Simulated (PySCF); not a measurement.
# PN (SMILES N#P): B2PLYP/aug-cc-pVTZ

What is the vertical singlet–triplet gap of PN at B2PLYP/aug-cc-pVTZ? The job is set up through a Python script.

The calculation is run with PySCF 2.14.0.

4 further runs of the same task are left out: 4 set aside as unsound or not needed. Runs told in other sessions of the task aren't counted.

## Step 1: The molecule

PN has 2 atoms, charge 0, and is taken as a singlet. SMILES: `N#P`. The bond length is the measured one.

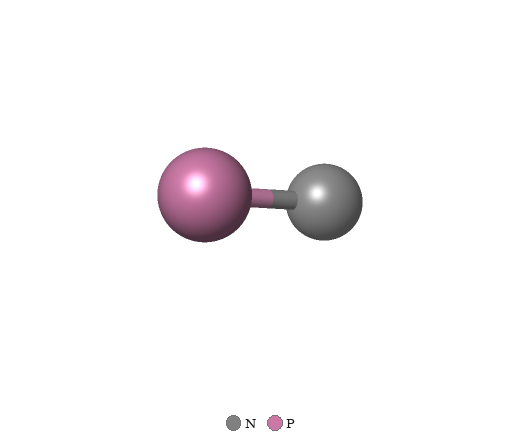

Viewed from a chosen angle; nitrogen grey, phosphorus pink.

## Step 2: The energy at B2PLYP/aug-cc-pVTZ

File job.py:

```python
from pyscf import gto, dft, mp

mol = gto.M(
    atom='''
N      0.000000     0.000000     0.000000
P      0.000000     0.000000     2.817328
''',
    verbose=4,
    unit='bohr',
    basis='aug-cc-pvtz',
    max_memory=1860,
)

ks = dft.RKS(mol)
ks.xc = '0.53*HF + 0.47*B88, 0.73*LYP'
ks.conv_tol = 1e-10
ks.grids.level = 5
ks.kernel()
if not ks.converged:
    ks = ks.newton().run(ks.mo_coeff, ks.mo_occ)

pt = mp.MP2(ks, frozen=6).run()
e_final = ks.e_tot + 0.27 * pt.e_corr
print('PT2 part  %.8f' % (0.27 * pt.e_corr))
print('Final energy', e_final)
```

Command:

```sh
$ OMP_NUM_THREADS=1 python job.py
```

Log:

```text
PySCF version 2.14.0

[INPUT] num. atoms = 2
[INPUT] num. electrons = 22
[INPUT] charge = 0
[INPUT] spin (= nelec alpha-beta = 2S) = 0
[INPUT] symmetry False subgroup None
[INPUT] Mole.unit = bohr
[INPUT] Symbol           X                Y                Z      unit          X                Y                Z       unit  Magmom
[INPUT]  1 N      0.000000000000   0.000000000000   0.000000000000 AA    0.000000000000   0.000000000000   0.000000000000 Bohr   0.0
[INPUT]  2 P      0.000000000000   0.000000000000   1.490865773287 AA    0.000000000000   0.000000000000   2.817328000000 Bohr   0.0

nuclear repulsion = 37.2693559287382
number of shells = 26
number of NR pGTOs = 133
number of NR cGTOs = 96
basis = aug-cc-pvtz
ecp = {}

******** <class 'pyscf.dft.rks.RKS'> ********
method = RKS
initial guess = minao
damping factor = 0
level_shift factor = 0
DIIS = <class 'pyscf.scf.diis.CDIIS'>
diis_start_cycle = 1
diis_space = 8
diis_damp = 0
SCF conv_tol = 1e-10
SCF conv_tol_grad = None
SCF max_cycles = 50
direct_scf = True
direct_scf_tol = 1e-13
XC library pyscf.dft.libxc version 7.0.0
    S. Lehtola, C. Steigemann, M. J.T. Oliveira, and M. A.L. Marques.,  SoftwareX 7, 1–5 (2018)
XC functionals = 0.53*HF + 0.47*B88, 0.73*LYP
    A. D. Becke.,  Phys. Rev. A 38, 3098 (1988)
    C. Lee, W. Yang, and R. G. Parr.,  Phys. Rev. B 37, 785 (1988)
    B. Miehlich, A. Savin, H. Stoll, and H. Preuss.,  Chem. Phys. Lett. 157, 200 (1989)
radial grids:
    Treutler-Ahlrichs [JCP 102, 346 (1995); DOI:10.1063/1.469408] (M4) radial grids

becke partition: Becke, JCP 88, 2547 (1988); DOI:10.1063/1.454033
pruning grids: <function nwchem_prune>
grids dens level: 5
symmetrized grids: False
atomic radii adjust function: <function treutler_atomic_radii_adjust>
small_rho_cutoff = 0
Set gradient conv threshold to 1e-05
Initial guess from minao.
tot grids = 85704
init E= -395.813777892211
  HOMO = -0.331200830090571  LUMO = -0.0882647552147142  gap/eV = 6.61063
cycle= 1 E= -395.767403166197  delta_E= 0.0464  |g|= 0.45  |ddm|= 1.19
  HOMO = -0.294729947725568  LUMO = -0.0329192389978068  gap/eV = 7.12423
cycle= 2 E= -395.549896639569  delta_E= 0.218  |g|= 1.02  |ddm|= 0.723
  HOMO = -0.387041298192714  LUMO = -0.0516609043635928  gap/eV = 9.12617
cycle= 3 E= -395.826865601837  delta_E= -0.277  |g|= 0.0321  |ddm|= 0.47
  HOMO = -0.380788629086657  LUMO = -0.0412487061361612  gap/eV = 9.23935
cycle= 4 E= -395.827148664945  delta_E= -0.000283  |g|= 0.0137  |ddm|= 0.0309
  HOMO = -0.383905430163624  LUMO = -0.0426128379346287  gap/eV = 9.28704
cycle= 5 E= -395.827197879824  delta_E= -4.92e-05  |g|= 0.00298  |ddm|= 0.00906
  HOMO = -0.383637273872237  LUMO = -0.0425636081830256  gap/eV = 9.28109
cycle= 6 E= -395.827201232977  delta_E= -3.35e-06  |g|= 0.000741  |ddm|= 0.00288
  HOMO = -0.383668241554555  LUMO = -0.042589633002552  gap/eV = 9.28122
cycle= 7 E= -395.827201400323  delta_E= -1.67e-07  |g|= 0.000127  |ddm|= 0.000595
  HOMO = -0.38367589509069  LUMO = -0.0425861383331315  gap/eV = 9.28153
cycle= 8 E= -395.827201406307  delta_E= -5.98e-09  |g|= 1.57e-05  |ddm|= 0.000109
  HOMO = -0.383675245569686  LUMO = -0.0425857351664164  gap/eV = 9.28152
cycle= 9 E= -395.827201406401  delta_E= -9.34e-11  |g|= 1.37e-06  |ddm|= 1.62e-05
  HOMO = -0.383675415108688  LUMO = -0.0425858925296496  gap/eV = 9.28152
Extra cycle  E= -395.8272014064  delta_E= 9.66e-13  |g|= 2.44e-06  |ddm|= 1.95e-06
converged SCF energy = -395.8272014064

******** <class 'pyscf.mp.mp2.RMP2'> ********
nocc = 5, nmo = 90
frozen orbitals 6
E(RMP2) = -396.286078481888  E_corr = -0.458877075487864
E(SCS-RMP2) = -396.274901156566  E_corr = -0.44769975016643
E_corr(same-spin) = -0.118791623560392
E_corr(oppo-spin) = -0.340085451927472
PT2 part  -0.12389681
Final energy -395.95109821678136
```

Run time: 6.3 s. Hardware: 1 thread of Arm Neoverse V2, shared host; peak memory 0.44 GiB.

## Step 3: The triplet at the same level

File job.py:

```python
from pyscf import gto, dft, mp

molecule = gto.M(
    atom='''
N        0.000000       0.000000       0.000000
P        0.000000       0.000000       1.490866
''',
    charge=0,
    verbose=3,
    spin=2,
    basis='aug-cc-pvtz',
    max_memory=1860,
)

mf = dft.UKS(molecule)
mf.xc = '0.53*HF + 0.47*B88, 0.73*LYP'
mf.conv_tol = 1e-10
mf.grids.level = 5
mf.kernel()
if not mf.converged:
    mf = mf.newton().run(mf.mo_coeff, mf.mo_occ)

pt = mp.MP2(mf, frozen=6).run()
e_final = mf.e_tot + 0.27 * pt.e_corr
print('PT2 part  %.8f' % (0.27 * pt.e_corr))
print('Final energy', e_final)
```

Command:

```sh
$ OMP_NUM_THREADS=1 python job.py
```

Log:

```text
WARN: HOMO -0.0882647774417995 >= LUMO -0.331200808098011

converged SCF energy = -395.693507594229  <S^2> = 2.0617922  2S+1 = 3.0409158
E(UMP2) = -396.073203670973  E_corr = -0.379696076744383
E(SCS-UMP2) = -396.062605174567  E_corr = -0.369097580338612
PT2 part  -0.10251794
Final energy -395.79602553494965
```

It took 14 s on 1 thread of Arm Neoverse V2, shared host; peak memory 0.46 GiB.

## Step 4: Outcome

Level: B2PLYP/aug-cc-pVTZ, 6 core orbitals frozen.

```
                                                         quantity          value
                                            singlet: total energy  -395.95110 Eh
                                singlet: dipole moment (SCF part)         3.04 D
                       singlet: HOMO energy (SCF part's orbitals)      -10.44 eV
                       singlet: LUMO energy (SCF part's orbitals)       -1.16 eV
                     singlet: HOMO–LUMO gap (SCF part's orbitals)        9.28 eV
                                            triplet: total energy  -395.79603 Eh
                                triplet: dipole moment (SCF part)         1.04 D
triplet: HOMO energy (SCF part's orbitals) (highest over α and β)       -6.35 eV
 triplet: LUMO energy (SCF part's orbitals) (lowest over α and β)       -4.17 eV
                                                    triplet: ⟨S²⟩          2.062
                 vertical energy of the triplet above the singlet       4.220 eV
```

In words: At this shape the triplet lies 4.22 eV (407 kJ/mol) above the singlet.
